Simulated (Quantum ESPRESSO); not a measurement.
# A hop: V_F in MgF₂

An F vacancy in MgF₂ (P4₂/mnm), in a supercell of 72 atoms with charge +1. A path for an F atom between two relaxed sites was found by the nudged elastic band method with three images, the highest of which climbs to the saddle (PBEsol, Quantum ESPRESSO). Points are images; the line only guides the eye.

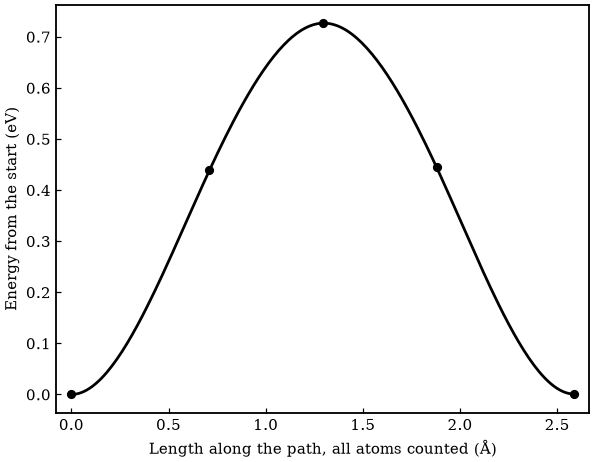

The barrier is 0.73 eV, the same both ways to within 0.01 eV. With an assumed attempt frequency of 10¹³ per second, that means about 6.2 hops per second at 300 K. No image-charge correction is applied; it largely cancels along a path at fixed charge.

Unless a measurement is named, the values are calculated.

Measured cost: 17 min on 4 MPI ranks of Arm Neoverse V2, shared host (Quantum ESPRESSO's neb.x, nudged elastic band, PBEsol, Mg24F47, 71 atoms, charge +1, cutoff 489.8 eV).

[This study's Quantum ESPRESSO runs used version 7.5.]
